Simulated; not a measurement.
# SiSnBPH8: a short trajectory

What does SiSnBPH8 do in its first 40 fs at constant energy, with the temperature set to 300 K?

The runs use an electronic-structure code, Gaussian basis; revPBE/def2-SVP with D4 dispersion.

### Step 1. The geometry

The geometry comes from an earlier relaxation with PBE0-D4/def2-TZVP; it is a stationary point, not always the lowest conformer. Sn takes the def2 core potential; no spin-orbit term is included.

SMILES `B[P]([SiH3])[SnH3]`, 12 atoms, charge 0, spin multiplicity 1.

Atoms are counted from 1 here; the program's logs count them from 0.

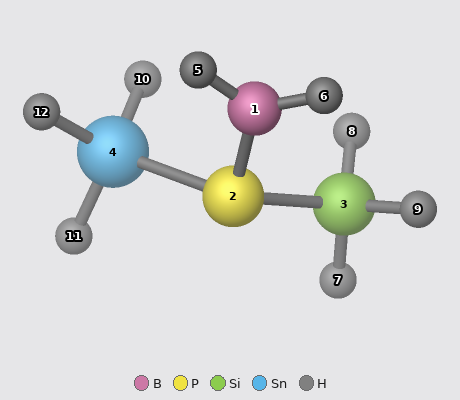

The geometry (boron pink, phosphorus yellow, silicon green, tin blue, hydrogen grey); atoms are numbered from 1 in the order of the file.

### Step 2. Dynamics

File in.yaml:

```yaml
crystal:
  periodic: [false, false, false]
  atoms:
    - {symbol: B, position_ang: [-1.793287, 0.885526, 0.127443]}
    - {symbol: P, position_ang: [-0.610773, -0.302947, -0.655823]}
    - {symbol: Si, position_ang: [-0.111688, -1.773619, 0.949201]}
    - {symbol: Sn, position_ang: [1.428665, 1.025734, -1.149482]}
    - {symbol: H, position_ang: [-1.851079, 2.011314, -0.269140]}
    - {symbol: H, position_ang: [-2.571751, 0.490817, 0.943803]}
    - {symbol: H, position_ang: [0.693788, -2.877987, 0.366267]}
    - {symbol: H, position_ang: [0.669117, -1.164555, 2.058012]}
    - {symbol: H, position_ang: [-1.395077, -2.306319, 1.472110]}
    - {symbol: H, position_ang: [2.284812, 1.362311, 0.288205]}
    - {symbol: H, position_ang: [2.427525, 0.129687, -2.202364]}
    - {symbol: H, position_ang: [0.906747, 2.464938, -1.894233]}
basis:
  gaussian: {orbitals: def2-SVP}
hamiltonian: {xc: {name: revPBE}, dispersion: d4}
md: {timestep: 2 fs, n_steps: 20, ensemble: nve, temperature: 300, initial_velocities: maxwell_boltzmann, seed: 460}
```

Command:

```bash
> dft run in.yaml --threads 4 --pin off --events-out ev --progress --plain --max-ram 10444MiB
```

What it wrote (excerpt; [...] marks lines left out):

```text
Functional definition: revPBE
  name "revPBE"
  cite "Zhang & Yang, Phys. Rev. Lett. 80, 890 (1998) doi:10.1103/PhysRevLett.80.890"
  cite "Perdew, Burke & Ernzerhof, Phys. Rev. Lett. 77, 3865 (1996) doi:10.1103/PhysRevLett.77.3865"
[...]
1312 factors; their error is unknown
[...]
mean field -23795.26150661 eV, -874.4597313605 hartree, gradient 2.9e-5 eV, S^2 0.000000; 0 other end points of the search recorded, 0 dependent functions left out
[...]
reference -23795.26156683 eV, -874.4597335734 hartree; 32, 32 occupied and 84, 84 virtual orbitals, 1312 factors
md step     0: t =     0.00 fs  T =   300.0 K  F+E_penalty+E_count = -23796.08052626 eV  E_kin = 0.387780 eV  conserved = -23795.69274626 eV  (26 SCF iters)
[...]
md step     5: t =    10.00 fs  T =   124.1 K  F+E_penalty+E_count = -23795.83228564 eV  E_kin = 0.160414 eV  conserved = -23795.67187200 eV  (28 SCF iters, 7 dispersion substeps)
[...]
md step    10: t =    20.00 fs  T =   203.2 K  F+E_penalty+E_count = -23795.94065721 eV  E_kin = 0.262690 eV  conserved = -23795.67796752 eV  (29 SCF iters, 7 dispersion substeps)
[...]
md step    15: t =    30.00 fs  T =   160.6 K  F+E_penalty+E_count = -23795.88408934 eV  E_kin = 0.207582 eV  conserved = -23795.67650743 eV  (29 SCF iters, 7 dispersion substeps)
[...]
md step    19: t =    38.00 fs  T =   170.3 K  F+E_penalty+E_count = -23795.90044387 eV  E_kin = 0.220188 eV  conserved = -23795.68025541 eV  (29 SCF iters, 7 dispersion substeps)
[...]
md step    20: t =    40.00 fs  T =   193.2 K  F+E_penalty+E_count = -23795.93564323 eV  E_kin = 0.249758 eV  conserved = -23795.68588500 eV  (28 SCF iters, 7 dispersion substeps)
Total energy: -23795.93570278 eV, -874.4845076126 hartree
Atom 0 at    -1.802707     0.988673    -0.009918 Å, force    -0.762104    -0.371136     0.793200 eV/Å
Atom 1 at    -0.654564    -0.313611    -0.658735 Å, force     0.291151    -0.312610     0.144808 eV/Å
Atom 2 at    -0.047771    -1.803303     0.969119 Å, force    -0.289002     0.634569     0.410388 eV/Å
Atom 3 at     1.425798     1.025874    -1.136961 Å, force    -0.621169     0.380099    -0.538165 eV/Å
Atom 4 at    -1.753834     2.059700    -0.556246 Å, force    -0.068722     0.290130    -0.100023 eV/Å
Atom 5 at    -2.697422     0.734762     0.836228 Å, force     0.636637     0.137942    -0.535654 eV/Å
Atom 6 at     0.479093    -3.014875     0.321626 Å, force     0.249117    -0.455892    -0.290256 eV/Å
Atom 7 at     1.019763    -1.289692     1.942769 Å, force    -0.306692    -0.024221    -0.332289 eV/Å
Atom 8 at    -1.292505    -2.168005     1.736353 Å, force     0.047078     0.034906    -0.005810 eV/Å
Atom 9 at     2.400027     0.804711     0.240896 Å, force     0.250372     0.255449     0.255752 eV/Å
Atom 10 at     2.201931     0.431795    -2.527944 Å, force     0.298356    -0.301335    -0.283761 eV/Å
Atom 11 at     0.810419     2.583880    -1.698000 Å, force     0.274977    -0.267902     0.481809 eV/Å
Dipole moment:     0.327449     0.018002     0.073113 e Å
```

It took 24 s on 4 threads of Intel Xeon 6975P-C, shared host.

### Step 3. The trajectory

One row in 1; energies are counted from the first frame:

```csv
time (fs),T (K),potential (meV),conserved (meV),Si3–H7 (Å)
0.0,300,0.0,0.00,1.486
2.0,260,65.0,12.96,1.566
4.0,163,205.2,27.85,1.611
6.0,160,202.8,21.27,1.602
8.0,185,154.4,5.31,1.542
10.0,124,248.2,20.87,1.460
12.0,99,283.8,24.34,1.412
14.0,156,197.4,11.08,1.440
16.0,179,171.4,14.75,1.519
18.0,177,179.8,21.47,1.589
20.0,203,139.9,14.78,1.613
22.0,217,125.5,18.09,1.580
24.0,234,98.5,12.77,1.505
26.0,213,123.2,10.48,1.429
28.0,155,212.3,24.95,1.411
30.0,161,196.4,16.24,1.469
32.0,174,176.0,12.52,1.550
34.0,137,226.3,15.91,1.603
36.0,111,272.0,27.62,1.603
38.0,170,180.1,12.49,1.551
40.0,193,144.9,6.86,1.471
```

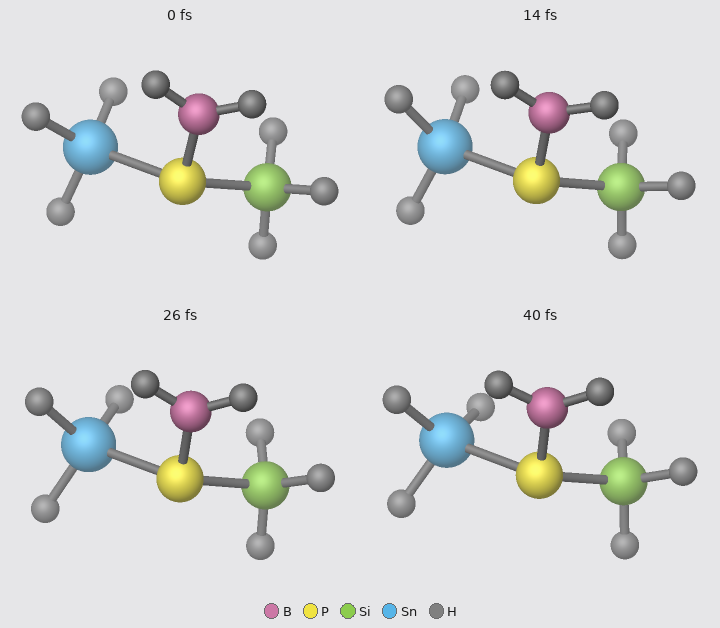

Four frames; sticks are those of the first frame.

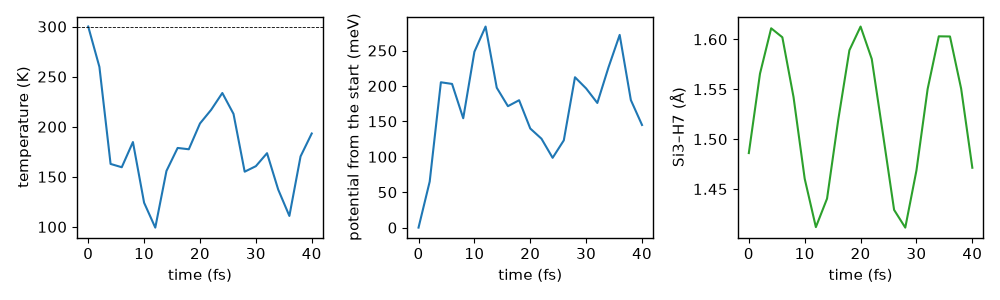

Temperature (the set value dashed), potential energy and the bond that swings most.

Positions (Å) and forces (eV/Å) at 40.0 fs:

```xyz
12

B    -1.803    0.989   -0.010   -0.762   -0.371    0.793
P    -0.655   -0.314   -0.659    0.291   -0.313    0.145
Si   -0.048   -1.803    0.969   -0.289    0.635    0.410
Sn    1.426    1.026   -1.137   -0.621    0.380   -0.538
H    -1.754    2.060   -0.556   -0.069    0.290   -0.100
H    -2.697    0.735    0.836    0.637    0.138   -0.536
H     0.479   -3.015    0.322    0.249   -0.456   -0.290
H     1.020   -1.290    1.943   -0.307   -0.024   -0.332
H    -1.293   -2.168    1.736    0.047    0.035   -0.006
H     2.400    0.805    0.241    0.250    0.255    0.256
H     2.202    0.432   -2.528    0.298   -0.301   -0.284
H     0.810    2.584   -1.698    0.275   -0.268    0.482
```

### Step 4. Outcome

| quantity | value |
| --- | --- |
| length | 20 steps of 2.0 fs |
| temperature, first and last frame | 300, 193 K |
| temperature, second half | mean 179 K, from 111 to 234 K |
| swing of the potential | 284 meV |
| largest change of the conserved energy | 27.85 meV |
| range of Si3–H7 | 1.411 to 1.613 Å |

What this shows: From 300 K at the start the temperature swings between 99 and 300 K: with 12 atoms it has no steady value yet; starting near a minimum, about half of the kinetic energy flows into the potential. The conserved energy moves by 27.85 meV, 9.8 % of the potential's swing: the step is long for the fastest motion. Si3–H7 swings most, by 0.20 Å; no bond breaks. A run of 40 fs gives no averages.
